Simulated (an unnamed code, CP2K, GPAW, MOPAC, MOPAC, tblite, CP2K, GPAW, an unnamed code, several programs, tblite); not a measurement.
# CsH: cheap methods against density-functional theory

Aim: run CsH through methods of unlike cost and see what each gets.

Computed with MOPAC, tblite, CP2K, GPAW, the unnamed code (versions at each run) (no spin polarisation, static lattice; gaps from single points on the cell relaxed beforehand with r²SCAN, unless a step's input says otherwise).

4 further runs of the same task are left out: 4 set aside as unsound or not needed.

### Step 1. The structure to begin with

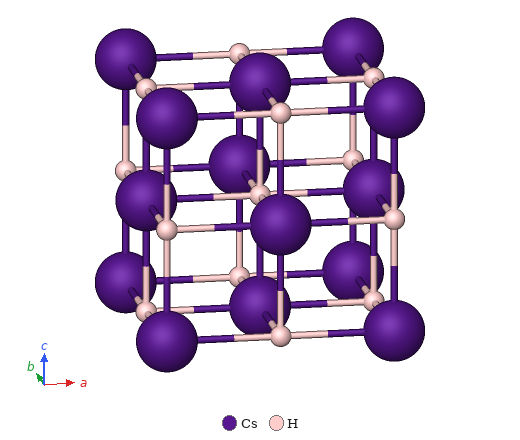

The starting structure, seen slightly off an axis (caesium purple, hydrogen pink). Atoms on the faces are drawn again on the opposite ones. The cell drawn here is the conventional one.

As a file:

```cif
data_structure
_symmetry_space_group_name_H-M 'P 1'
_symmetry_Int_Tables_number 1
_cell_length_a 4.5102
_cell_length_b 4.5102
_cell_length_c 4.5102
_cell_angle_alpha 60.000
_cell_angle_beta 60.000
_cell_angle_gamma 60.000
_cell_volume 64.87
loop_
_atom_site_label
_atom_site_type_symbol
_atom_site_fract_x
_atom_site_fract_y
_atom_site_fract_z
_atom_site_occupancy
Cs1 Cs 0.00000 0.00000 0.00000 1
H1 H 0.50000 0.50000 0.50000 1
```

### Step 2. GFN1-xTB (tight binding, tblite 0.8.0)

Contents of run.py:

```python
import json
from ase import Atoms
from ase.build import make_supercell
from ase.units import Bohr, GPa, Hartree
from tblite.interface import Calculator

atoms = Atoms(['Cs', 'H'],
              cell=[[0.0, 3.18920115, 3.18920115], [3.18920115, 0.0, 3.18920115], [3.18920115, 3.18920115, 0.0]],
              scaled_positions=[[0.0, 0.0, 0.0], [0.5, 0.5, 0.5]],
              pbc=True)
cluster = make_supercell(atoms, [[-2, 2, 2], [2, -2, 2], [2, 2, -2]])
calc = Calculator('GFN1-xTB', cluster.numbers, cluster.positions / Bohr, lattice=cluster.cell[:] / Bohr, periodic=cluster.pbc)
calc.set('temperature', 0.02 / Hartree)
calc.set('max-iter', 150)
res = calc.singlepoint()
levels = res.get('orbital-energies') * Hartree
nv = round(res.get('orbital-occupations').sum() / 2)
cells = len(cluster) // len(atoms)
out = {'energy_per_cell': res.get('energy') * Hartree / cells, 'homo': levels[nv - 1], 'lumo': levels[nv],
       'stress': (-res.get('virial') * Hartree / cluster.get_volume() / GPa).tolist(), 'charges': res.get('charges')[:len(atoms)].tolist(), 'electrons': 2 * nv / cells}
json.dump(out, open('results.json', 'w'))
for key, value in out.items():
    print(key, value)
```

Command:

```bash
> python run.py
```

Log:

```text
------------------------------------------------------------
  cycle        total energy    energy error   density error
------------------------------------------------------------
      1      52.42935028554   5.2529056E+01   5.9734101E-01
      2      1035.529567549   9.8310022E+02   1.0063978E+00
      3      5040.157100150   4.0046275E+03   2.0245566E+00
      4      680.7848248776  -4.3593723E+03   7.4214750E-01
      5      162.9619155514  -5.1782291E+02   4.4153972E-01
      6      101.5928160829  -6.1369099E+01   4.7211575E-01
      7      17.43412917432  -8.4158687E+01   3.9325180E-01
      8      99.99642070107   8.2562292E+01   3.7772853E-01
      9      58.57919559537  -4.1417225E+01   3.5134725E-01
     10      60.87977401933   2.3005784E+00   3.4141661E-01
     11     -25.71769599081  -8.6597470E+01   5.6291452E-02
     12     -21.67983320966   4.0378628E+00   1.1036331E-01
     13     -18.34423366153   3.3355995E+00   9.4071852E-02
     14     -23.60147104077  -5.2572374E+00   7.4626838E-02
     15     -25.35066769230  -1.7491967E+00   5.9730851E-02
     16     -28.63631814145  -3.2856504E+00   2.5814913E-02
     17     -28.95196940308  -3.1565126E-01   1.9237666E-02
     18     -29.34731582785  -3.9534642E-01   4.6660537E-03
     19     -29.35370145206  -6.3856242E-03   3.7509236E-03
     20     -29.36997891886  -1.6277467E-02   2.6513582E-04
     21     -29.36939332539   5.8559346E-04   7.2809455E-04
     22     -29.37001244258  -6.1911719E-04   5.8727758E-05
     23     -29.37001609998  -3.6574026E-06   2.8820455E-05
     24     -29.37001705815  -9.5817122E-07   4.8657129E-07
------------------------------------------------------------

energy_per_cell -24.97496474098867
homo 72.3819399369661
lumo 77.70232107033084
stress [[-8.545772124502594, -2.347700077305385e-15, 1.1553309392058103e-15], [-2.3481314917169904e-15, -8.545772124502633, -1.1074559766756502e-15], [1.152038567418154e-15, -1.1039387847090797e-15, -8.545772124502614]]
charges [0.7010994093647971, -0.7051585079235467]
electrons 2.0
```

Gap 5.32 eV; pressure -8.5 GPa. The 64 atoms of the cluster fold only a few k-points onto the zone centre, so gap and energy may not be converged in the cluster's size. The state is unphysical (a highest filled level at 72 eV), so these numbers say nothing of the crystal.

### Step 3. PBE/DZVP (small basis, CP2K 2026.2)

A small atomic basis brings errors of its own in gap and pressure, and the grid adds noise to the pressure.

Contents of run.inp:

```
&GLOBAL
 PROJECT run
 RUN_TYPE ENERGY_FORCE
 PRINT_LEVEL LOW
&END GLOBAL
&FORCE_EVAL
 METHOD QS
 STRESS_TENSOR ANALYTICAL
 &DFT
  BASIS_SET_FILE_NAME BASIS_MOLOPT
  POTENTIAL_FILE_NAME GTH_POTENTIALS
  &QS
   EXTRAPOLATION USE_GUESS
  &END QS
  &MGRID
   CUTOFF 350
   REL_CUTOFF 50
  &END MGRID
  &XC
   &XC_FUNCTIONAL PBE
   &END XC_FUNCTIONAL
  &END XC
  &KPOINTS
   SCHEME MONKHORST-PACK 5 5 5
   SYMMETRY F
   FULL_GRID F
  &END KPOINTS
  &SCF
   ADDED_MOS 8
   EPS_SCF 1e-6
   MAX_SCF 80
   &DIAGONALIZATION
   &END DIAGONALIZATION
   &MIXING
    METHOD BROYDEN_MIXING
    ALPHA 0.3
   &END MIXING
   &SMEAR
    METHOD FERMI_DIRAC
    ELECTRONIC_TEMPERATURE [K] 232
   &END SMEAR
   &PRINT
    &ITERATION_INFO
    &END ITERATION_INFO
   &END PRINT
  &END SCF
  &PRINT
   &BAND_STRUCTURE
    FILE_NAME bands.bs
    ADDED_MOS 6
    &KPOINT_SET
     UNITS B_VECTOR
     SPECIAL_POINT 0.00000000 0.00000000 0.00000000
     NPOINTS 0
    &END KPOINT_SET
    &KPOINT_SET
     UNITS B_VECTOR
     SPECIAL_POINT 0.50000000 0.00000000 0.50000000
     NPOINTS 0
    &END KPOINT_SET
    &KPOINT_SET
     UNITS B_VECTOR
     SPECIAL_POINT 0.62500000 0.25000000 0.62500000
     NPOINTS 0
    &END KPOINT_SET
    &KPOINT_SET
     UNITS B_VECTOR
     SPECIAL_POINT 0.37500000 0.37500000 0.75000000
     NPOINTS 0
    &END KPOINT_SET
    &KPOINT_SET
     UNITS B_VECTOR
     SPECIAL_POINT 0.50000000 0.50000000 0.50000000
     NPOINTS 0
    &END KPOINT_SET
    &KPOINT_SET
     UNITS B_VECTOR
     SPECIAL_POINT 0.50000000 0.25000000 0.75000000
     NPOINTS 0
    &END KPOINT_SET
    &KPOINT_SET
     UNITS B_VECTOR
     SPECIAL_POINT 0.00000000 0.00000000 0.50000000
     NPOINTS 0
    &END KPOINT_SET
    &KPOINT_SET
     UNITS B_VECTOR
     SPECIAL_POINT 0.25000000 0.00000000 0.00000000
     NPOINTS 0
    &END KPOINT_SET
    &KPOINT_SET
     UNITS B_VECTOR
     SPECIAL_POINT 0.00000000 0.25000000 0.00000000
     NPOINTS 0
    &END KPOINT_SET
    &KPOINT_SET
     UNITS B_VECTOR
     SPECIAL_POINT 0.00000000 0.00000000 0.25000000
     NPOINTS 0
    &END KPOINT_SET
    &KPOINT_SET
     UNITS B_VECTOR
     SPECIAL_POINT 0.25000000 0.25000000 0.00000000
     NPOINTS 0
    &END KPOINT_SET
    &KPOINT_SET
     UNITS B_VECTOR
     SPECIAL_POINT 0.25000000 0.00000000 0.25000000
     NPOINTS 0
    &END KPOINT_SET
    &KPOINT_SET
     UNITS B_VECTOR
     SPECIAL_POINT 0.00000000 0.25000000 0.25000000
     NPOINTS 0
    &END KPOINT_SET
    &KPOINT_SET
     UNITS B_VECTOR
     SPECIAL_POINT 0.25000000 0.25000000 0.25000000
     NPOINTS 0
    &END KPOINT_SET
   &END BAND_STRUCTURE
  &END PRINT
 &END DFT
 &SUBSYS
  &CELL
   A 4.51021152 0.00000000 0.00000000
   B 2.25510576 3.90595775 0.00000000
   C 2.25510576 1.30198592 3.68257228
  &END CELL
  &COORD
   SCALED
   Cs -0.00000000 0.00000000 0.00000000
   H 0.50000000 0.50000000 0.50000000
  &END COORD
  &KIND Cs
   BASIS_SET DZVP-MOLOPT-SR-GTH
   POTENTIAL GTH-PBE
  &END KIND
  &KIND H
   BASIS_SET DZVP-MOLOPT-SR-GTH
   POTENTIAL GTH-PBE
  &END KIND
 &END SUBSYS
 &PRINT
  &STRESS_TENSOR
  &END STRESS_TENSOR
  &FORCES
  &END FORCES
 &END PRINT
&END FORCE_EVAL
```

Command:

```bash
> cp2k.psmp -i run.inp
```

Log, cut to the lines that bear on the results:

```text
[...]
 CP2K| version string:                                       CP2K version 2026.2
[...]
                             - Atoms:                                          2
[...]
                             - Spherical basis functions:                     19
[...]
 Number of electrons:                                                         10
[...]
     1 NoMix/Diag. 0.30E+00     0.81657395       -20.6983909179 -2.07E+01
[...]
    11 Broy./Diag. 0.30E+00     0.00000017       -20.7077378266 -1.04E-06
  *** SCF run converged in    11 steps ***
[...]
  Overlap energy of the core charge distribution:               0.00000000000000
  Self energy of the core charge distribution:                -43.72469272495112
  Core Hamiltonian energy:                                      8.79872349430831
  Hartree energy:                                              17.77263524962502
  Exchange-correlation energy:                                 -3.55440384559848
  Electronic entropic energy:                                  -0.00000000000000
  Fermi energy:                                                 0.11934647492317
  Total energy:                                               -20.70773782661627
  Total energy (extrapolated to T->0):                        -20.70773782661627
[...]
 ENERGY| Total FORCE_EVAL ( QS ) energy [hartree]            -20.707737980206748
 FORCES| Atomic forces [hartree/bohr]
 FORCES|   Atom     x               y               z               |f|
 FORCES|      1 -1.74440546E-15 -4.91598538E-15  2.58840307E-16   5.22272544E-15
 FORCES|      2 -2.48442250E-16  6.46291306E-17 -7.11477556E-16   7.56373445E-16
 FORCES| Sum    -1.99284771E-15 -4.85135625E-15 -4.52637249E-16
 FORCES| Total atomic force                                       5.26421694E-15
 STRESS| Analytical stress tensor [bar]
 STRESS|                        x                   y                   z
 STRESS|      x        8.70737400050E+03   8.75256110659E-02   6.18899601935E-02
 STRESS|      y        8.75256110659E-02   8.70721660918E+03   2.93969806554E-02
 STRESS|      z        6.18899601935E-02   2.93969806554E-02   8.70726661066E+03
 STRESS| 1/3 Trace                                             8.70728574012E+03
 STRESS| Determinant                                           6.60158758671E+11
[...]
```

Gap 1.91 eV; pressure 0.9 GPa.

Further single points at scaled volumes (the reference cell, shape and fractional coordinates held; logs not shown):

```csv
volume (Å³/atom),"energy (meV/atom, from the lowest)"
28.54,50.9
30.49,21.8
32.44,5.4
34.38,0.0
36.33,4.0
```

A third-order Birch-Murnaghan fit gives V₀ = 34.47 Å³ an atom and B₀ = 14 GPa, with shape and fractional coordinates held.

### Step 4. PBE/single-zeta (small basis, GPAW 26.7.0)

Contents of run.py:

```python
import json
from ase import Atoms
from gpaw import GPAW, PW, FermiDirac

atoms = Atoms(['Cs', 'H'],
              cell=[[0.0, 3.18920115, 3.18920115], [3.18920115, 0.0, 3.18920115], [3.18920115, 3.18920115, 0.0]],
              scaled_positions=[[0.0, 0.0, 0.0], [0.5, 0.5, 0.5]],
              pbc=True)
calc = GPAW(mode='lcao', basis='sz(dzp)', h=0.2, xc='PBE', kpts={'size': (4, 4, 4), 'gamma': True},
            occupations=FermiDirac(0.02), maxiter=100, legacy_gpaw=True, txt='gpaw.txt')
atoms.calc = calc
res = {'energy': atoms.get_potential_energy(force_consistent=True)}
res['electrons'] = calc.get_number_of_electrons()
res['k'] = calc.get_ibz_k_points().tolist()
res['levels'] = [calc.get_eigenvalues(kpt=i).tolist() for i in range(len(res['k']))]
points = [[0.0, 0.0, 0.0], [0.5, 0.0, 0.5], [0.625, 0.25, 0.625], [0.375, 0.375, 0.75], [0.5, 0.5, 0.5], [0.5, 0.25, 0.75], [0.0, 0.0, 0.5]]
bands = calc.fixed_density(kpts=points, symmetry='off', txt='bands.txt')
res['points'] = [bands.get_eigenvalues(kpt=i).tolist() for i in range(len(points))]
json.dump(res, open('results.json', 'w'))
print('free energy (eV):', round(res['energy'], 5))
```

Command:

```bash
> python run.py
```

Log, cut to the lines that bear on the results:

```text
[...]
    cutoffs:
[...]
  Total Charge: 0.000000
[...]
Number of atoms: 2
[...]
Number of bands in calculation: 6
Number of valence electrons: 10
[...]
iter:   1    -5.247762        c
[...]
iter:   8    -4.261231c       c -4.26c
Converged after 8 iterations.
Dipole moment: (-3.576094, -3.576094, -3.576094) |e|*Ang
Energy contributions relative to reference atoms: (reference = -211812.566648)
Kinetic:         -4.480418
Potential:       +4.851358
External:        +0.000000
XC:              -4.656313
Entropy (-ST):   -0.000000
Local:           +0.024142
SIC:             +0.000000
--------------------------
Free energy:     -4.261231
Extrapolated:    -4.261231
[...]
 Kpt  Band  Eigenvalues  Occupancy
  0     3     -5.17751    2.00000
  0     4      1.13527    2.00000
  0     5      8.01889    0.00000
  1     3     -5.30103    2.00000
  1     4      1.85747    2.00000
  1     5      6.77020    0.00000
Fermi level: 3.49887
Gap: 2.286 eV
Transition (v -> c):
  (s=0, k=7, n=4, [0.50, 0.50, 0.50]) -> (s=0, k=7, n=5, [0.50, 0.50, 0.50])
No difference between direct/indirect transitions
free energy (eV): -4.26123
```

Gap 2.29 eV.

### Step 5. PBE/SZV (small basis, CP2K 2026.2)

Contents of run.inp:

```
&GLOBAL
 PROJECT run
 RUN_TYPE ENERGY_FORCE
 PRINT_LEVEL LOW
&END GLOBAL
&FORCE_EVAL
 METHOD QS
 STRESS_TENSOR ANALYTICAL
 &DFT
  BASIS_SET_FILE_NAME BASIS_MOLOPT
  POTENTIAL_FILE_NAME GTH_POTENTIALS
  &QS
   EXTRAPOLATION USE_GUESS
  &END QS
  &MGRID
   CUTOFF 350
   REL_CUTOFF 50
  &END MGRID
  &XC
   &XC_FUNCTIONAL PBE
   &END XC_FUNCTIONAL
  &END XC
  &KPOINTS
   SCHEME MONKHORST-PACK 5 5 5
   SYMMETRY F
   FULL_GRID F
  &END KPOINTS
  &SCF
   ADDED_MOS 8
   EPS_SCF 1e-6
   MAX_SCF 80
   &DIAGONALIZATION
   &END DIAGONALIZATION
   &MIXING
    METHOD BROYDEN_MIXING
    ALPHA 0.3
   &END MIXING
   &SMEAR
    METHOD FERMI_DIRAC
    ELECTRONIC_TEMPERATURE [K] 232
   &END SMEAR
   &PRINT
    &ITERATION_INFO
    &END ITERATION_INFO
   &END PRINT
  &END SCF
  &PRINT
   &BAND_STRUCTURE
    FILE_NAME bands.bs
    ADDED_MOS 6
    &KPOINT_SET
     UNITS B_VECTOR
     SPECIAL_POINT 0.00000000 0.00000000 0.00000000
     NPOINTS 0
    &END KPOINT_SET
    &KPOINT_SET
     UNITS B_VECTOR
     SPECIAL_POINT 0.50000000 0.00000000 0.50000000
     NPOINTS 0
    &END KPOINT_SET
    &KPOINT_SET
     UNITS B_VECTOR
     SPECIAL_POINT 0.62500000 0.25000000 0.62500000
     NPOINTS 0
    &END KPOINT_SET
    &KPOINT_SET
     UNITS B_VECTOR
     SPECIAL_POINT 0.37500000 0.37500000 0.75000000
     NPOINTS 0
    &END KPOINT_SET
    &KPOINT_SET
     UNITS B_VECTOR
     SPECIAL_POINT 0.50000000 0.50000000 0.50000000
     NPOINTS 0
    &END KPOINT_SET
    &KPOINT_SET
     UNITS B_VECTOR
     SPECIAL_POINT 0.50000000 0.25000000 0.75000000
     NPOINTS 0
    &END KPOINT_SET
    &KPOINT_SET
     UNITS B_VECTOR
     SPECIAL_POINT 0.00000000 0.00000000 0.50000000
     NPOINTS 0
    &END KPOINT_SET
    &KPOINT_SET
     UNITS B_VECTOR
     SPECIAL_POINT 0.25000000 0.00000000 0.00000000
     NPOINTS 0
    &END KPOINT_SET
    &KPOINT_SET
     UNITS B_VECTOR
     SPECIAL_POINT 0.00000000 0.25000000 0.00000000
     NPOINTS 0
    &END KPOINT_SET
    &KPOINT_SET
     UNITS B_VECTOR
     SPECIAL_POINT 0.00000000 0.00000000 0.25000000
     NPOINTS 0
    &END KPOINT_SET
    &KPOINT_SET
     UNITS B_VECTOR
     SPECIAL_POINT 0.25000000 0.25000000 0.00000000
     NPOINTS 0
    &END KPOINT_SET
    &KPOINT_SET
     UNITS B_VECTOR
     SPECIAL_POINT 0.25000000 0.00000000 0.25000000
     NPOINTS 0
    &END KPOINT_SET
    &KPOINT_SET
     UNITS B_VECTOR
     SPECIAL_POINT 0.00000000 0.25000000 0.25000000
     NPOINTS 0
    &END KPOINT_SET
    &KPOINT_SET
     UNITS B_VECTOR
     SPECIAL_POINT 0.25000000 0.25000000 0.25000000
     NPOINTS 0
    &END KPOINT_SET
   &END BAND_STRUCTURE
  &END PRINT
 &END DFT
 &SUBSYS
  &CELL
   A 4.51021152 0.00000000 0.00000000
   B 2.25510576 3.90595775 0.00000000
   C 2.25510576 1.30198592 3.68257228
  &END CELL
  &COORD
   SCALED
   Cs -0.00000000 0.00000000 0.00000000
   H 0.50000000 0.50000000 0.50000000
  &END COORD
  &KIND Cs
   BASIS_SET SZV-MOLOPT-SR-GTH
   POTENTIAL GTH-PBE
  &END KIND
  &KIND H
   BASIS_SET SZV-MOLOPT-SR-GTH
   POTENTIAL GTH-PBE
  &END KIND
 &END SUBSYS
 &PRINT
  &STRESS_TENSOR
  &END STRESS_TENSOR
  &FORCES
  &END FORCES
 &END PRINT
&END FORCE_EVAL
```

Command:

```bash
> cp2k.psmp -i run.inp
```

Log, cut to the lines that bear on the results:

```text
[...]
 CP2K| version string:                                       CP2K version 2026.2
[...]
                             - Atoms:                                          2
[...]
                             - Spherical basis functions:                      6
[...]
 Number of electrons:                                                         10
[...]
     1 NoMix/Diag. 0.30E+00     0.30530676       -20.6852632996 -2.07E+01
[...]
    10 Broy./Diag. 0.30E+00     0.00000043       -20.6141431781  1.16E-05
  *** SCF run converged in    10 steps ***
[...]
  Overlap energy of the core charge distribution:               0.00000000000000
  Self energy of the core charge distribution:                -43.72469272495112
  Core Hamiltonian energy:                                      9.11602998370225
  Hartree energy:                                              17.60965527337586
  Exchange-correlation energy:                                 -3.61513571024631
  Electronic entropic energy:                                  -0.00000000000000
  Fermi energy:                                                 0.24056332047186
  Total energy:                                               -20.61414317811931
  Total energy (extrapolated to T->0):                        -20.61414317811931
[...]
 ENERGY| Total FORCE_EVAL ( QS ) energy [hartree]            -20.614141587188765
 FORCES| Atomic forces [hartree/bohr]
 FORCES|   Atom     x               y               z               |f|
 FORCES|      1  6.08555749E-16 -2.94822257E-15  6.36694811E-15   7.04275406E-15
 FORCES|      2 -3.26257659E-16 -3.28993617E-17 -4.85788316E-16   5.86102991E-16
 FORCES| Sum     2.82298089E-16 -2.98112193E-15  5.88115980E-15
 FORCES| Total atomic force                                       6.59960762E-15
 STRESS| Analytical stress tensor [bar]
 STRESS|                        x                   y                   z
 STRESS|      x        4.38636566574E+04   2.71230009808E-01   1.91788608705E-01
 STRESS|      y        2.71230009808E-01   4.38634798993E+04   7.55907341555E-02
 STRESS|      z        1.91788608705E-01   7.55907341555E-02   4.38646882161E+04
 STRESS| 1/3 Trace                                             4.38639415909E+04
 STRESS| Determinant                                           8.43962137872E+13
[...]
```

Gap 0.21 eV; pressure 4.4 GPa.

Further single points at scaled volumes (the reference cell, shape and fractional coordinates held; logs not shown):

```csv
volume (Å³/atom),"energy (meV/atom, from the lowest)"
28.54,224.5
30.49,138.5
32.44,75.3
34.38,30.4
36.33,0.0
```

The lowest point lies at the end of the range, so no fit is made.

### Step 6. coarse PBE (low cutoff and mesh, the unnamed code)

Contents of input.yaml:

```yaml
crystal:
  lattice:
    - [0.0, 3.1892011471, 3.1892011471]
    - [3.1892011471, 0.0, 3.1892011471]
    - [3.1892011471, 3.1892011471, 0.0]
  atoms:
    - { symbol: Cs, position: [0.0, 0.0, 0.0] }
    - { symbol: H, position: [0.5, 0.5, 0.5] }
kpoints:
  mp_grid: { grid: [4, 4, 4] }
  band_path:
    path:
      - [0.0, 0.0, 0.0]
      - [0.5, 0.0, 0.5]
      - [0.625, 0.25, 0.625]
      - [0.375, 0.375, 0.75]
      - [0.5, 0.5, 0.5]
      - [0.5, 0.25, 0.75]
      - [0.0, 0.0, 0.5]
    npoints: 1
hamiltonian:
  xc: pbe
scf:
  occupations: { method: fermi_dirac, width: 0.02 }
  n_extra_bands: 4
output:
  forces: true
  stress: true
  eigenvalues: true
basis:
  ecutwfc: 260
```

Command:

```bash
> dft run input.yaml --threads 2 --pin off --max-ram 2764MiB --backend cpu --events-out ev --progress --plain --runs-dir out
```

Log, cut to the lines that bear on the results:

```text
Warning: basis.ecutwfc = 260 eV is below the records' recommended 420 eV, and the density's cutoff is lower with it unless basis.ecutrho_ratio is high enough to keep the records' density cutoff: compare with a run at a higher cutoff
Warning: RAYON_NUM_THREADS=2 ignored (pool sized by the plan → 2); use --threads N
scf.n_extra_bands = 4 over 5 filled bands (N_el = 10.0): the run solves 9 bands
[...]
Pseudopotentials: kind: paw
Pseudopotential: Cs, paw, valence charge 9, recommended cutoff 420 eV (normal), Cs.paw
Pseudopotential: H, paw, valence charge 1, recommended cutoff 420 eV (normal), H.paw
Functional definition: PBE
[...]
Crystal: 2 atoms, lattice volume = 64.875 Å³
Basis set: ecut = 260 eV, 609 PW (Γ), exchange–correlation on 48×48×48 points (8 copies of the dense FFT grid, shifted against one another)
Bands: 9, of which v1, the nominal top of the filled ones, is band 5 counted from 1 (4 counted from 0)
Symmetry: 48 space group operations
Space group: Fm-3m (ITA 225), of the structure as read, at distance tolerance 4.0e-5 Å
k-points: 8 of 64
[...]
SCF iter   1: F=—  HF=-5686.884417 eV  |F-HF|=—  |Δ(HF+E_count)|=         —  Δρ=2.49e-3  dr2=5.74e-4  ethr=1.77e-3  ⟨swp⟩=6.4  Hψ=581  notcnv=0
[...]
SCF iter   6: F=-5686.886935 eV  HF=-5686.886935 eV  |F-HF|=3.78e-9  |Δ(HF+E_count)|=   5.87e-8  Δρ=3.06e-6  dr2=7.11e-9  ethr=1.00e-9  ⟨swp⟩=4.2  Hψ=225  notcnv=0
[...]
NSCF: frozen V_eff on 7 k-points
SCF converged after 6 iterations
Free energy (F): -5686.886935 eV
[...]
E sigma→0 (E₀):  -5686.886935 eV
Fermi energy:    4.444232 eV
[...]
--- Forces (eV/Å), atoms counted from 1 ---
  atom   1  Cs     0.00000000     0.00000000     0.00000000
  atom   2  H      0.00000000    -0.00000000    -0.00000000
[...]
--- Stress (GPa, compression-positive) ---
        0.252651      -0.000000       0.000000
       -0.000000       0.252651       0.000000
        0.000000      -0.000000       0.252651
  P = ⅓ Tr σ = 0.2527 GPa (2.527 kbar)
--- Band table (eV; the first three rows and the last of 8) ---
  k-point 0: bands = ["-18.1423", "-4.6040", "-4.6040", "-4.6040", "1.5922", "8.5160", "8.5160", "8.5160", "9.1791"]
[...]
```

Wall time 0.34 s (2 threads of Arm Neoverse V2, shared host); peak memory 0.25 GiB.

Gap 2.32 eV; pressure 0.3 GPa.

Further single points at scaled volumes (the reference cell, shape and fractional coordinates held; logs not shown):

```csv
volume (Å³/atom),"energy (meV/atom, from the lowest)"
29.84,12.2
31.14,4.2
32.44,0.3
33.73,0.0
35.03,1.7
36.33,5.8
```

A third-order Birch-Murnaghan fit gives V₀ = 33.32 Å³ an atom and B₀ = 9 GPa, with shape and fractional coordinates held.

[end of part 1 of 2]
